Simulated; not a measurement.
**2 structures of ZnHg3: ranking of polymorphs by energy, by script**

Which structure of ZnHg3 is lowest? Wanted for 2 structures of ZnHg3: a ranking of polymorphs by energy.

All numbers are computed with the Python package of the program. Level of theory: DFT PBEsol, plane waves, PAW.

### 1 Starting point

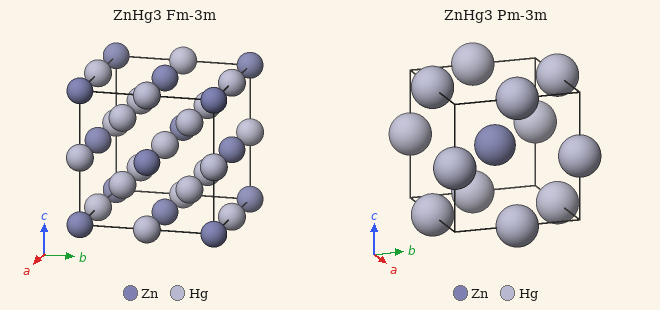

The starting structures, one conventional cell each, each at its own scale.

The script holds or builds the structure itself.

### 2 Script

The input, polymorphs.py:

```python
"""Relative energies of ZnHg3 phases, after relaxing cells and atoms."""

import dft
import numpy as np
import spglib

CUTOFF = 520
KSPACING = 0.27
OCCUPATIONS = "gaussian"
SIGMA = 0.05

PHASES = {
    "Fm-3m": (
        [[0.0, 3.708506, 3.708506], [3.708506, 0.0, 3.708506], [3.708506, 3.708506, 0.0]],
        [
            ("Zn", [0.0, 0.0, 0.0]),
            ("Hg", [0.25, 0.25, 0.25]),
            ("Hg", [0.75, 0.75, 0.75]),
            ("Hg", [0.5, 0.5, 0.5]),
        ],
    ),
    "Pm-3m": (
        [[4.563231, 0.0, 0.0], [0.0, 4.563231, 0.0], [0.0, 0.0, 4.563231]],
        [
            ("Zn", [0.5, 0.5, 0.5]),
            ("Hg", [0.5, 0.0, 0.0]),
            ("Hg", [0.0, 0.5, 0.0]),
            ("Hg", [0.0, 0.0, 0.5]),
        ],
    ),
}


def build(vectors, sites):
    crystal = dft.Crystal(lattice=dft.Lattice.of(vectors))
    for symbol, position in sites:
        crystal = crystal.atom(symbol, position)
    return crystal


def ground_state(name, crystal):
    calc = (
        crystal.calculation()
        .functional(dft.Functional.PBESOL)
        .basis(CUTOFF)
        .kpoints(spacing=KSPACING)
        .occupations(OCCUPATIONS, width=SIGMA)
        .stress()
        .band_table()
    )
    calc = calc.relax(force_tolerance=0.01, max_steps=60, cell=True)
    return calc.run(threads=1, pin="off")


def volume_per_atom(outcome):
    return abs(np.linalg.det(outcome.lattice.cell_ang)) / len(outcome.lattice.sites)


def space_group(outcome):
    sites = outcome.report["lattice"]["sites"]
    kinds = sorted({site["symbol"] for site in sites})
    cell = (outcome.lattice.cell_ang, [site["position_frac"] for site in sites], [kinds.index(site["symbol"]) for site in sites])
    return spglib.get_spacegroup(cell, symprec=0.01)

phases = {name: build(*cell) for name, cell in PHASES.items()}

done = {}
for name, crystal in phases.items():
    try:
        done[name] = ground_state(name, crystal)
    except dft.NonConvergedError as error:
        print(name, "did not converge:", str(error)[:120])

energy = {name: o.report["energy_sigma0_ev"] / len(o.lattice.sites) for name, o in done.items()}
lowest = min(energy.values())
rows = [(name, len(o.lattice.sites), 1000 * (energy[name] - lowest), volume_per_atom(o), space_group(o)) for name, o in done.items()]
rows.sort(key=lambda row: row[2])
print("| phase | atoms | dE (meV/atom) | V (A^3/atom) | space group |")
print("| --- | --- | --- | --- | --- |")
for row in rows:
    print(f"| {row[0]} | {row[1]:d} | {row[2]:.1f} | {row[3]:.3f} | {row[4]} |")
print("order:", " < ".join(row[0] for row in rows))
```

### 3 What the engine is handed

The engine receives this input (first run):

```yaml
crystal:
  lattice:
    - [0.0, 3.708506, 3.708506]
    - [3.708506, 0.0, 3.708506]
    - [3.708506, 3.708506, 0.0]
  atoms:
    - { symbol: Zn, position: [0.0, 0.0, 0.0] }
    - { symbol: Hg, position: [0.25, 0.25, 0.25] }
    - { symbol: Hg, position: [0.75, 0.75, 0.75] }
    - { symbol: Hg, position: [0.5, 0.5, 0.5] }
basis:
  ecutwfc: 520.0
kpoints:
  mp_grid:
    kspacing: 0.27
hamiltonian:
  xc: pbesol
scf:
  occupations:
    method: gaussian
    width: 0.05
relax:
  f_tol: 0.01
  max_steps: 60
  cell: {}
output:
  stress: true
  eigenvalues: true
```

### 4 Running it

Started as:

```bash
$ python polymorphs.py
```

Log:

```text
| phase | atoms | dE (meV/atom) | V (A^3/atom) | space group |
| --- | --- | --- | --- | --- |
| Pm-3m | 4 | 0.0 | 20.771 | Pm-3m (221) |
| Fm-3m | 4 | 18.4 | 21.786 | Fm-3m (225) |
order: Pm-3m < Fm-3m
```

Wall time 2.1 min (1 thread of Arm Neoverse N1, shared host); peak memory 0.52 GiB.

### 5 What changed from run to run

The engine's inputs for the other runs:

Run 2, against run 1:

```diff
@@ -3,3 +3,3 @@
-    - [0.0, 3.708506, 3.708506]
-    - [3.708506, 0.0, 3.708506]
-    - [3.708506, 3.708506, 0.0]
+    - [4.563231, 0.0, 0.0]
+    - [0.0, 4.563231, 0.0]
+    - [0.0, 0.0, 4.563231]
@@ -7,4 +7,4 @@
-    - { symbol: Zn, position: [0.0, 0.0, 0.0] }
-    - { symbol: Hg, position: [0.25, 0.25, 0.25] }
-    - { symbol: Hg, position: [0.75, 0.75, 0.75] }
-    - { symbol: Hg, position: [0.5, 0.5, 0.5] }
+    - { symbol: Zn, position: [0.5, 0.5, 0.5] }
+    - { symbol: Hg, position: [0.5, 0.0, 0.0] }
+    - { symbol: Hg, position: [0.0, 0.5, 0.0] }
+    - { symbol: Hg, position: [0.0, 0.0, 0.5] }
```

### 6 What each run gave

From the records of these 2 runs:

```tsv
run	space group at the end	energy from run 2 (meV/atom)	final volume (Å³/atom)	pressure (GPa)	SCF cycles in all	CPU time (s)
1	Fm-3m	18.40	21.79	-0.02	41	54
2	Pm-3m	0.00	20.77	-0.01	42	68
```

Energies are extrapolated to zero smearing width, as in the script. 

### 7 The relaxation of run 1, step by step

Step by step:

| step | E - E(step 1) (eV/cell) | largest force component (eV/Å) | pressure (GPa) | volume (Å³) |
| --- | --- | --- | --- | --- |
| 1 | 0.0000 | 0.0000 | -4.12 | 102.01 |
| 2 | -0.1997 | 0.0000 | -2.31 | 91.95 |
| 3 | -0.1753 | 0.0000 | 3.93 | 81.70 |
| 4 | -0.2365 | 0.0000 | -0.43 | 87.87 |
| 5 | -0.2376 | 0.0000 | -0.02 | 87.14 |
| 6 | -0.2371 | 0.0000 | -0.02 | 87.14 |

Step 1 is the start. Step 3 was tried and not accepted.

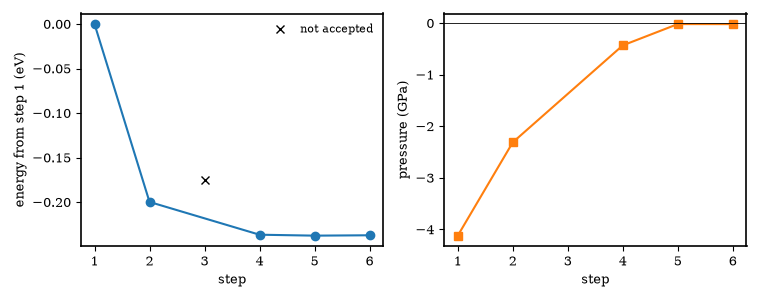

Energy and pressure along the relaxation.

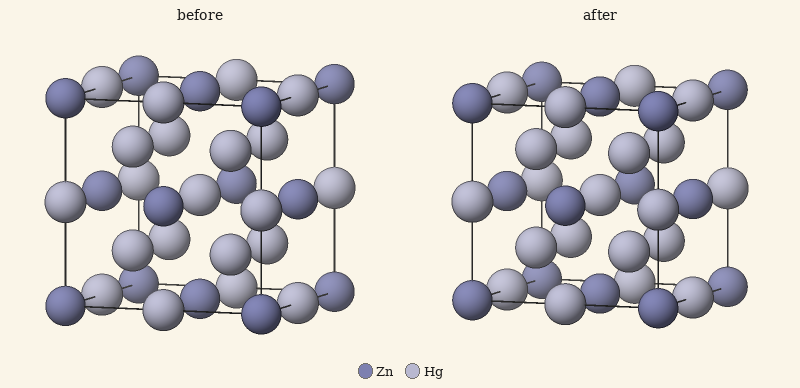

Before and after, at one scale.

Lengths and angles in the start's conventional setting:

|  | before | after | change |
| --- | --- | --- | --- |
| a (Å) | 7.417 | 7.038 | -5.1 % |
| b (Å) | 7.417 | 7.038 | -5.1 % |
| c (Å) | 7.417 | 7.038 | -5.1 % |
| volume (Å³/atom) | 25.50 | 21.79 | -14.6 % |
| shortest distance (Å) | 3.212 | 3.047 | -5.1 % |
| space group (0.01 Å) | Fm-3m | Fm-3m | same |

The run keeps the 48 symmetry operations of the start, so it could not have lowered the symmetry.

### 8 Path of the relaxation of run 2

Step by step:

| step | E - E(step 1) (eV/cell) | largest force component (eV/Å) | pressure (GPa) | volume (Å³) |
| --- | --- | --- | --- | --- |
| 1 | 0.0000 | 0.0000 | -3.96 | 95.02 |
| 2 | -0.1861 | 0.0000 | -1.92 | 86.07 |
| 3 | -0.1660 | 0.0000 | 3.31 | 79.09 |
| 4 | -0.2048 | 0.0000 | -0.21 | 83.37 |
| 5 | -0.2050 | 0.0000 | -0.01 | 83.08 |
| 6 | -0.2046 | 0.0000 | -0.01 | 83.08 |

Step 1 is the start. Step 3 was tried and not accepted.

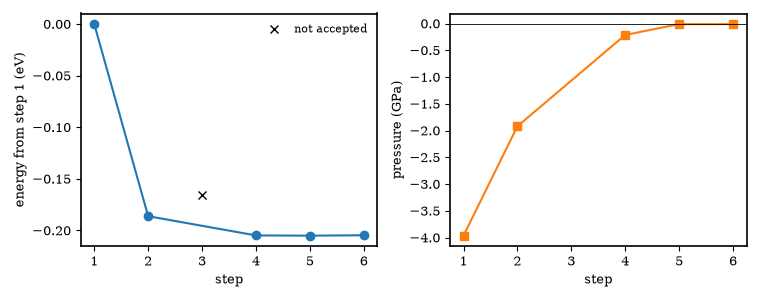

Energy and pressure along the relaxation.

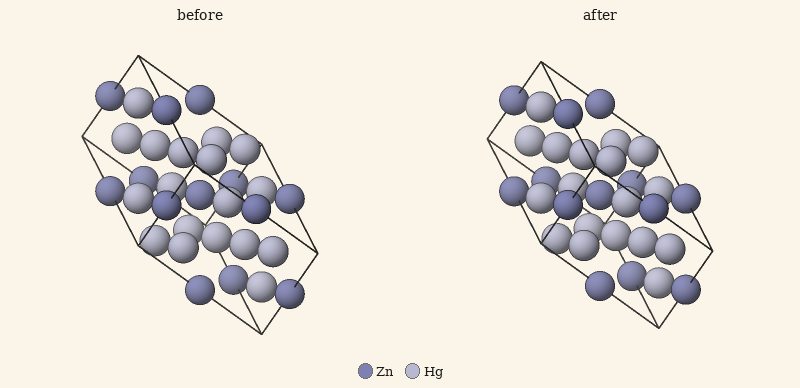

The structure before (left) and after (right) the relaxation, drawn at the same scale.

|  | before | after | change |
| --- | --- | --- | --- |
| a (Å) | 4.563 | 4.364 | -4.4 % |
| b (Å) | 4.563 | 4.364 | -4.4 % |
| c (Å) | 4.563 | 4.364 | -4.4 % |
| volume (Å³/atom) | 23.76 | 20.77 | -12.6 % |
| shortest distance (Å) | 3.227 | 3.085 | -4.4 % |
| space group (0.01 Å) | Pm-3m | Pm-3m | same |

Forces and stress were held to the start's 48 operations: a distortion of lower symmetry was not tested.

### 9 Outcome

| quantity | value |
| --- | --- |
| runs compared | 2 |
| lowest | run 2 (Pm-3m) |
| next above it by | 18.4 meV/atom |
| moves of the relaxation of run 1 | 3 |
| energy gained in run 1 | 59.4 meV/atom |
| last largest force component of run 1 | 0.0000 eV/Å |
| relaxed conventional cell of run 1 | a = 7.038 Å, b = 7.038 Å, c = 7.038 Å, α = 90.00°, β = 90.00°, γ = 90.00° |
| space group at the end of run 1 | Fm-3m |
| moves of the relaxation of run 2 | 3 |
| energy gained in run 2 | 51.2 meV/atom |
| last largest force component of run 2 | 0.0000 eV/Å |
| relaxed conventional cell of run 2 | a = 4.364 Å, b = 4.364 Å, c = 4.364 Å, α = 90.00°, β = 90.00°, γ = 90.00° |
| space group at the end of run 2 | Pm-3m |

In words: By space group at the end of each run: Pm-3m (+0 meV an atom, 20.8 Å³) and Fm-3m (+18 meV an atom, 21.8 Å³). In run 1, over 3 moves the cell shrank by 14.6 % in volume, and the space group stayed Fm-3m. In run 2, over 3 moves the cell shrank by 12.6 % in volume, and the space group stayed Pm-3m. Notes:
- Spin-orbit coupling, which matters for elements this heavy, is left out.
- The cells come from databases of deposited and of computed structures, and not all need be stable phases.
- The ranking holds among these structures alone, at zero temperature; the ground state may be another structure. Differences under about 10 meV an atom lie within the error of mesh and functional.
